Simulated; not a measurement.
# CuI: band gap by functional

Marshite (CuI) in the cubic space group F4̄3m; a = 6.063 Å. Every run used the same cell, in the unnamed code. The cell is the measured one.

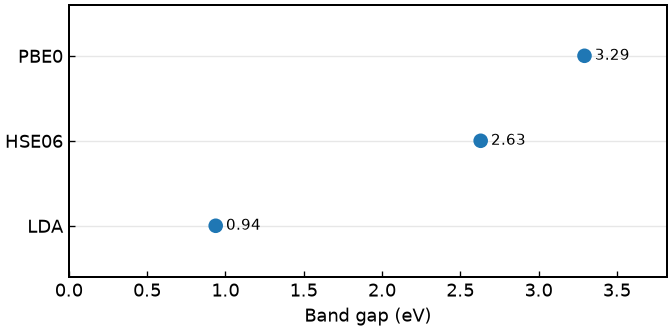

LDA gives the smallest gap, 0.94 eV, and PBE0 the largest, 3.29 eV. All place the band edges at Γ, so the gap is direct. None of the runs has spin–orbit coupling, which would lower the gaps somewhat.

Unless a measurement is named, the values are calculated.

Measured cost of this study's runs, whether or not they are used above (unnamed code, CuI, 2 atoms, cutoff 420 eV), all on 4 threads of Arm Neoverse V2, shared host:

| run | level | k-mesh | dense mesh | wall time |
| --- | --- | --- | --- | --- |
| SCF | LDA, spin-polarised | 6×6×6 | – | 1.9 s |
| SCF | LDA | 8×8×8 | – | 1 s |
| SCF, dense-mesh levels and bands, from a saved state | LDA | 8×8×8 | 14×14×14 | 3.7 s |
| SCF and states at listed k-points, from a saved state | LDA | 8×8×8 | – | 3.1 s |
